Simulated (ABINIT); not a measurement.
**Positron calculation of Sr (part 1 of 2)**

System: Sr (1 atom in the cell).
Method: Kohn-Sham DFT of a periodic cell, LDA, JTH PAW LDA v2.0, no spin polarisation (ABINIT 10.8.3).

The structure derives from an entry of the Crystallography Open Database.

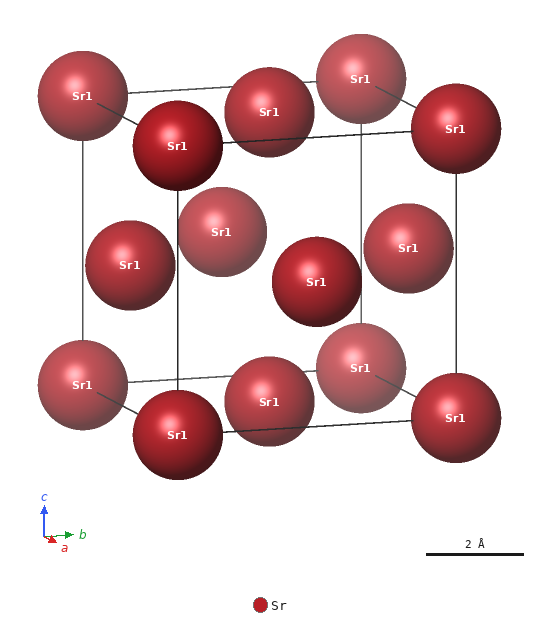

*The input geometry (spheres-only view of the cell 4 times as large as that of the calculation, set on its symmetry axes, seen slightly off an axis; atoms are numbered from 1 in the order of the input). An atom can appear more than once, as a periodic image.*

Input
```
ndtset 2

pp_dirpath "./"
pseudos "Sr.LDA_PW-JTH.xml"

acell 3*1.0
rprim
     0.0000000000     5.7492082753     5.7492082753
     5.7492082753     0.0000000000     5.7492082753
     5.7492082753     5.7492082753     0.0000000000
ntypat 1
znucl 38
natom 1
typat 1
xred
            0.0            0.0            0.0

ecut 11.0
pawecutdg 22.0

ixc 7

nstep 80

iomode 3
prteig 0
prtebands 0
prtwf 0

kptopt1 1
ngkpt1 6 6 6
nshiftk1 1
shiftk1 0.0 0.0 0.0
nband1 9
occopt1 3
tsmear1 0.2 eV
tolvrs1 1.0e-10
prtden1 1

positron2 1
ixcpositron2 11
getden2 1
kptopt2 0
nkpt2 1
kpt2 0.0 0.0 0.0
nband2 1
occopt2 2
occ2 1.0
posocc2 1.0
toldfe2 1.0e-7
nline2 10
nnsclo2 2
optforces2 0
optstress2 0
prtden2 0
```

Hardware: 1 thread of Arm Neoverse V1, 24 GiB of memory available, shared host.

Launch command:
```bash
abinit run.abi > log 2>&1
```

Log
```
.Version 10.8.3 of ABINIT
 DATASET    1 : space group Fm -3 m (#225); Bravais cF (face-center cubic)
================================================================================
 Values of the parameters that define the memory need for DATASET  1.
     intxc =       0    ionmov =       0      iscf =      17    lmnmax =      18
     lnmax =       6     mgfft =      27  mpssoang =       3    mqgrid =    3001
     natom =       1  nloc_mem =       2    nspden =       1   nspinor =       1
    nsppol =       1      nsym =      48    n1xccc =       1    ntypat =       1
    occopt =       3   xclevel =       1
       mpw =         680          nfft =       19683          nkpt =          16
 PAW method is used; the additional fine FFT grid is defined by:
   mgfftf=        36    nfftf =     46656
================================================================================
================================================================================

 DATASET    2 : space group Fm -3 m (#225); Bravais cF (face-center cubic)
================================================================================
 Values of the parameters that define the memory need for DATASET  2.
     intxc =       0    ionmov =       0      iscf =      17    lmnmax =      18
     lnmax =       6     mgfft =      27  mpssoang =       3    mqgrid =    3001
     natom =       1  nloc_mem =       2    nspden =       1   nspinor =       1
    nsppol =       1      nsym =      48    n1xccc =       1    ntypat =       1
    occopt =       2   xclevel =       1
       mpw =         323          nfft =       19683          nkpt =           1
 PAW method is used; the additional fine FFT grid is defined by:
   mgfftf=        36    nfftf =     46656
================================================================================
================================================================================

--------------------------------------------------------------------------------
------------- Echo of variables that govern the present computation ------------
--------------------------------------------------------------------------------
 -outvars: echo values of preprocessed input variables --------
            acell      1.0000000000E+00  1.0000000000E+00  1.0000000000E+00 Bohr
              amu      8.76200000E+01
             ecut      1.10000000E+01 Hartree
           getden1          0
           getden2          1
              ixc           7
      ixcpositron1          1
      ixcpositron2         11
           jdtset        1    2
           kptopt1          1
           kptopt2          0
         kptrlatt        6    0    0      0    6    0      0    0    6
          kptrlen1     4.87836499E+01
          kptrlen2     3.00000000E+01
            natom           1
            nband1          9
            nband2          1
           ndtset           2
            ngfft          27      27      27
          ngfftdg          36      36      36
             nkpt1         16
             nkpt2          1
            nline1          4
            nline2         10
           nnsclo1          0
           nnsclo2          2
            nstep          80
             nsym          48
           ntypat           1
           occopt1          3
           occopt2          2
        optforces1          2
        optforces2          0
        optstress1          1
        optstress2          0
        pawecutdg      2.20000000E+01 Hartree
         positron1          0
         positron2          1
           prtden1          1
           prtden2          0
        prtebands           0
           prteig           0
            prtwf           0
            rprim      0.0000000000E+00  5.7492082753E+00  5.7492082753E+00
                       5.7492082753E+00  0.0000000000E+00  5.7492082753E+00
                       5.7492082753E+00  5.7492082753E+00  0.0000000000E+00
           shiftk1     0.00000000E+00  0.00000000E+00  0.00000000E+00
           shiftk2     5.00000000E-01  5.00000000E-01  5.00000000E-01
          spgroup         225
           toldfe1     0.00000000E+00 Hartree
           toldfe2     1.00000000E-07 Hartree
           tolvrs1     1.00000000E-10
           tolvrs2     0.00000000E+00
           tsmear1     7.34986444E-03 Hartree
           tsmear2     1.00000000E-02 Hartree
            typat      1
           useylm           1
            znucl       38.00000

================================================================================

 chkinp: Checking input parameters for consistency, jdtset=   1.

 chkinp: Checking input parameters for consistency, jdtset=   2.

================================================================================
== DATASET  1 ==================================================================

--- !DatasetInfo
iteration_state: {dtset: 1, }
dimensions: {natom: 1, nkpt: 16, mband: 9, nsppol: 1, nspinor: 1, nspden: 1, mpw: 680, }
cutoff_energies: {ecut:  11.0, pawecutdg:  22.0, }
electrons: {nelect:   1.00000000E+01, charge:   0.00000000E+00, occopt:   3.00000000E+00, tsmear:   7.34986444E-03, }
meta: {optdriver: 0, ionmov: 0, optcell: 0, iscf: 17, paral_kgb: 0, }
...

 Exchange-correlation functional for the present dataset will be:
  LDA: Perdew-Wang 92 LSD fit to Ceperley-Alder data - ixc=7
  J.P.Perdew and Y.Wang, PRB 45, 13244 (1992)

 Real(R)+Recip(G) space primitive vectors, cartesian coordinates (Bohr,Bohr^-1):
 R(1)=  0.0000000  5.7492083  5.7492083  G(1)= -0.0869685  0.0869685  0.0869685
 R(2)=  5.7492083  0.0000000  5.7492083  G(2)=  0.0869685 -0.0869685  0.0869685
 R(3)=  5.7492083  5.7492083  0.0000000  G(3)=  0.0869685  0.0869685 -0.0869685
 Unit cell volume ucvol=  3.8006171E+02 bohr^3
 Angles (23,13,12)=  6.00000000E+01  6.00000000E+01  6.00000000E+01 degrees

 Coarse grid specifications (used for wave-functions):

 getcut: wavevector=  0.0000  0.0000  0.0000  ngfft=  27  27  27
         ecut(hartree)=     11.000   => boxcut(ratio)=   2.14502

 Fine grid specifications (used for densities):

 getcut: wavevector=  0.0000  0.0000  0.0000  ngfft=  36  36  36
         ecut(hartree)=     22.000   => boxcut(ratio)=   2.09702

--- Pseudopotential description ------------------------------------------------
- pspini: atom type   1  psp file is ./Sr.LDA_PW-JTH.xml
 Pseudopotential format is: paw10
 basis_size (lnmax)=  6 (lmn_size= 18), orbitals=   0   0   1   1   2   2
 Spheres core radius: rc_sph= 2.20669967
 Shapefunction is SIN type: shapef(r)=[sin(pi*r/rshp)/(pi*r/rshp)]**2
 Radius for shape functions =  1.70850426
 Compensation charge density is not taken into account in XC energy/potential

   2.34799115E+02                                ecore*ucvol(ha*bohr**3)
--------------------------------------------------------------------------------

================================================================================

--- !BeginCycle
iteration_state: {dtset: 1, }
solver: {iscf: 17, nstep: 80, nline: 4, wfoptalg: 10, }
tolerances: {tolvrs: 1.00E-10, }
...

     iter   Etot(hartree)      deltaE(h)  residm     nres2
 ETOT  1  -31.111742768356    -3.111E+01 1.401E-01 3.609E-01
 ETOT  2  -31.167238131292    -5.550E-02 4.114E-03 2.068E-01
 ETOT  3  -31.166766072685     4.721E-04 9.285E-04 8.795E-02
 ETOT  4  -31.166346589532     4.195E-04 1.617E-04 3.230E-03
 ETOT  5  -31.166331223892     1.537E-05 1.258E-04 3.308E-05
 ETOT  6  -31.166331772002    -5.481E-07 9.086E-05 7.745E-06
 ETOT  7  -31.166331742927     2.908E-08 2.246E-04 1.171E-06
 ETOT  8  -31.166331731406     1.152E-08 1.257E-04 1.666E-07
 ETOT  9  -31.166331730413     9.930E-10 2.265E-04 3.941E-09
 ETOT 10  -31.166331730434    -2.040E-11 2.177E-04 4.643E-09
 ETOT 11  -31.166331730398     3.548E-11 1.422E-04 1.494E-10
 ETOT 12  -31.166331730398    -7.105E-15 3.143E-04 6.289E-11

 At SCF step   12       nres2   =  6.29E-11 < tolvrs=  1.00E-10 =>converged.

 Cartesian components of stress tensor (hartree/bohr^3)
  sigma(1 1)=  6.27452578E-05  sigma(3 2)=  0.00000000E+00
  sigma(2 2)=  6.27452578E-05  sigma(3 1)=  0.00000000E+00
  sigma(3 3)=  6.27452578E-05  sigma(2 1)=  0.00000000E+00

--- !ResultsGS
iteration_state: {dtset: 1, }
comment   : Summary of ground state results
lattice_vectors:
- [  0.0000000,   5.7492083,   5.7492083, ]
- [  5.7492083,   0.0000000,   5.7492083, ]
- [  5.7492083,   5.7492083,   0.0000000, ]
lattice_lengths: [   8.13061,    8.13061,    8.13061, ]
lattice_angles: [ 60.000,  60.000,  60.000, ] # degrees, (23, 13, 12)
lattice_volume:   3.8006171E+02
convergence: {deltae: -7.105E-15, res2:  6.289E-11, residm:  3.143E-04, diffor: null, }
etotal    :  -3.11663317E+01
entropy   :   0.00000000E+00
fermie    :   1.08285884E-01
cartesian_stress_tensor: # hartree/bohr^3
- [  6.27452578E-05,   0.00000000E+00,   0.00000000E+00, ]
- [  0.00000000E+00,   6.27452578E-05,   0.00000000E+00, ]
- [  0.00000000E+00,   0.00000000E+00,   6.27452578E-05, ]
pressure_GPa:  -1.8460E+00
xred      :
- [  0.0000E+00,   0.0000E+00,   0.0000E+00, Sr]
cartesian_forces: # hartree/bohr
- [ -0.00000000E+00,  -0.00000000E+00,  -0.00000000E+00, ]
force_length_stats: {min:   0.00000000E+00, max:   0.00000000E+00, mean:   0.00000000E+00, }
...

 Integrated electronic density in atomic spheres:
 ------------------------------------------------
 Atom  Sphere_radius  Integrated_density
    1        2.20670          7.22895250

================================================================================

 ----iterations are completed or convergence reached----
```
